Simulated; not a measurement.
# HfO2 (P2_1/c): the host for defect calculations, part 2 of 2

Aim: the runs on the perfect crystal HfO2 (P2_1/c) that a defect calculation needs first.

Plane-wave PAW DFT, r2SCAN; relaxation of the host's cell and atoms; PAW set soft_1 (the session's first sound run).

So far. Step 3 (Dielectric tensors of the host): The principal values of the electronic dielectric tensor are 4.68, 5.06 and 5.09. The principal values of the static dielectric tensor are 15.30, 19.46 and 21.76.

## (7) Defect free supercell relaxed from displaced atoms

This step: plane-wave PAW DFT, r2SCAN; relaxation of the defect-free supercell from random displacements, a test of the host's stability; PAW set soft_1.

pristine.rattled/input.yaml

```yaml
crystal:
  lattice:
    - [10.2294504898, 0.0, 0.0087819208]
    - [0.0, 10.3626286749, 0.0]
    - [-1.7504376039, 0.0, 10.4476751421]
  atoms:
    - { symbol: Hf, position: [0.1380886692, 0.2290864202, 0.3541307092] }
    - { symbol: Hf, position: [0.3619113308, 0.4790864202, 0.3958692908] }
    - { symbol: Hf, position: [0.3619113308, 0.2709135798, 0.1458692908] }
    - { symbol: Hf, position: [0.1380886692, 0.0209135798, 0.1041307092] }
    - { symbol: O, position: [0.2239984862, 0.3711857871, 0.4892109611] }
    - { symbol: O, position: [0.2760015138, 0.1211857871, 0.2607890389] }
    - { symbol: O, position: [0.2760015138, 0.1288142129, 0.0107890389] }
    - { symbol: O, position: [0.2239984862, 0.3788142129, 0.2392109611] }
    - { symbol: O, position: [0.0349713344, 0.1667376796, 0.1721316082] }
    - { symbol: O, position: [0.4650286656, 0.4167376796, 0.0778683918] }
    - { symbol: O, position: [0.4650286656, 0.3332623204, 0.3278683918] }
    - { symbol: O, position: [0.0349713344, 0.0832623204, 0.4221316082] }
    - { symbol: Hf, position: [0.1380886692, 0.2290864202, 0.8541307092] }
    - { symbol: Hf, position: [0.3619113308, 0.4790864202, 0.8958692908] }
    - { symbol: Hf, position: [0.3619113308, 0.2709135798, 0.6458692908] }
    - { symbol: Hf, position: [0.1380886692, 0.0209135798, 0.6041307092] }
    - { symbol: O, position: [0.2239984862, 0.3711857871, 0.9892109611] }
    - { symbol: O, position: [0.2760015138, 0.1211857871, 0.7607890389] }
    - { symbol: O, position: [0.2760015138, 0.1288142129, 0.5107890389] }
    - { symbol: O, position: [0.2239984862, 0.3788142129, 0.7392109611] }
    - { symbol: O, position: [0.0349713344, 0.1667376796, 0.6721316081] }
    - { symbol: O, position: [0.4650286656, 0.4167376796, 0.5778683919] }
    - { symbol: O, position: [0.4650286656, 0.3332623204, 0.8278683919] }
    - { symbol: O, position: [0.0349713344, 0.0832623204, 0.9221316082] }
    - { symbol: Hf, position: [0.1380886692, 0.7290864202, 0.3541307092] }
    - { symbol: Hf, position: [0.3619113308, 0.9790864202, 0.3958692908] }
    - { symbol: Hf, position: [0.3619113308, 0.7709135798, 0.1458692908] }
    - { symbol: Hf, position: [0.1380886692, 0.5209135798, 0.1041307092] }
    - { symbol: O, position: [0.2239984862, 0.8711857871, 0.4892109611] }
    - { symbol: O, position: [0.2760015138, 0.6211857871, 0.2607890389] }
[... 60 atom lines left out ...]
    - { symbol: O, position: [0.7760015138, 0.6288142129, 0.5107890389] }
    - { symbol: O, position: [0.7239984862, 0.8788142129, 0.7392109611] }
    - { symbol: O, position: [0.5349713344, 0.6667376796, 0.6721316081] }
    - { symbol: O, position: [0.9650286656, 0.9167376796, 0.5778683919] }
    - { symbol: O, position: [0.9650286656, 0.8332623204, 0.8278683919] }
    - { symbol: O, position: [0.5349713344, 0.5832623204, 0.9221316082] }
basis:
  ecutwfc: 500
  xc_grid: 2
hamiltonian:
  xc: r2scan
  pseudopotentials: { kind: paw, paw: { folder: soft_1 } }
kpoints:
  mp_grid: { grid: [1, 1, 1], shift: [0.25, 0.25, 0.25] }
scf:
  occupations: { method: fermi_dirac, width: 0.01 }
  max_iter: 80
output:
  forces: true
relax:
  f_tol: 0.01
  max_steps: 120
  random_displacement: { amplitude: 0.08, seed: 2441 }
checkpoint:
  write: "../pristine.rattled.run"
  compress: false
  write_wavefunctions: false
  write_every: 100000
```

Started as:

```bash
> dft run input.yaml --threads 32 --pin off --max-ram 56524MiB --backend cuda --events-out ev --progress --plain --runs-dir out --max-vram 78GiB
```

The log of the run:

```text
[...]
Crystal: 96 atoms, lattice volume = 1107.655 Å³
Basis set: ecut = 500 eV, 28081 PW (Γ), exchange–correlation on 150×160×160 points (8 copies of the dense FFT grid, shifted against one another)
Bands: 730, of which v1, the nominal top of the filled ones, is band 608 counted from 1 (607 counted from 0)
[...]
k-points: 1
[...]
SCF 1 converged in 11 iterations: F = -540064.062157 eV  dr2 = 9.08e-7
[...]
relax step   1: F+E_penalty+E_count = -540064.06215694 eV  Δ(F+E_penalty+E_count) = +0.000e0 eV  max|allowed force component| = 3.013e0 eV/Å  Δτ_max = 0.0000 Å  (11 SCF iters, dr2 threshold 2.50e-6 eV [...]
[...]
SCF 2 converged in 8 iterations: F = -540067.375583 eV  dr2 = 1.54e-5
[...]
relax step   6: F+E_penalty+E_count = -540069.08705521 eV  Δ(F+E_penalty+E_count) = +1.444e-8 eV  max|allowed force component| = 4.922e-3 eV/Å  Δτ_max = 0.0000 Å  (2 SCF iters, accepted)
[...]
SCF 7 converged in 2 iterations: F = -540069.087055 eV  dr2 = 2.68e-9
SCF converged after 2 iterations
[...]
```

It took 6.2 s on 1 × NVIDIA GB200 with 32 threads of Arm Neoverse V2, shared host; peak memory 1.5 GiB; 18 s of CPU time.

Relaxation path:

```csv
step,energy less that of the first step (eV),largest force component (eV/Å)
1,0.0000,3.0127
2,-3.3134,1.4200
3,-5.0198,0.0486
4,-5.0198,0.0476
5,-5.0249,0.0049
6,-5.0249,0.0049
```

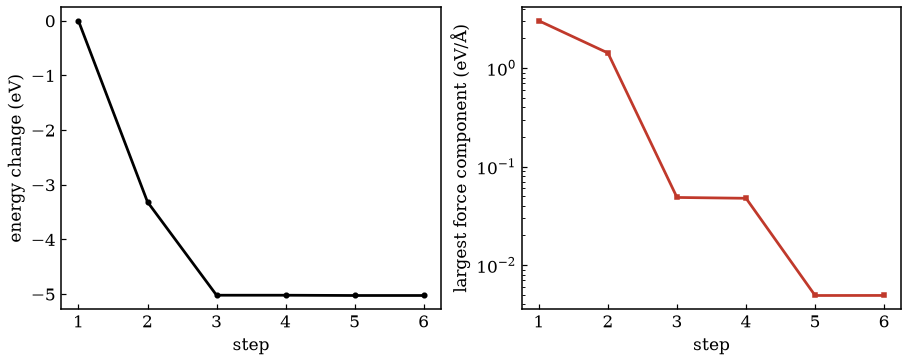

Energy and largest force along the relaxation.

The relaxation ends 52 meV an atom lower than the displaced start, with a largest force component of 0.0049 eV/Å.

## (8) Outcome

```json
{
 "primitive cell vectors, lengths": "5.115, 5.181, 5.297 Å",
 "electronic dielectric constant": "principal values (4.68, 5.06, 5.09)",
 "static dielectric constant": "principal values (15.30, 19.46, 21.76)",
 "gap on the k-mesh of the response run (PBEsol)": "4.04 eV",
 "supercell relaxed in its symmetry less the displaced and relaxed one": "0.000 eV",
 "energy an atom at one point at (¼, ¼, ¼) less that on the dense mesh": "0.000 eV"
}
```

What this shows: Step 7: The energy fell by 5.025 eV from the randomly displaced start; the atoms end within 0.005 Å of the sites as typed, once the mean shift is taken out. The displaced cell ends within 0.01 eV of the symmetric one relaxed in its symmetry, so no lower structure shows in this supercell. The k-mesh can miss the band edges, so this gap is an upper bound at this level. All at zero temperature.

[Logs are printed without paths, hosts, clocks, repeated set-up lines and the standing remarks that a program may print on its own settings, such as how far it seeks lower states.]

[Hosts, paths, dates, database ids (printed as entryN), source tags and the programs' standing remarks are cut or masked in the printed files.]

[Runs of the host that timed out are not shown.]

[For some hosts the program warned that the k-mesh of the response run may be too coarse for force constants and the static dielectric constant; such warnings are not always shown.]
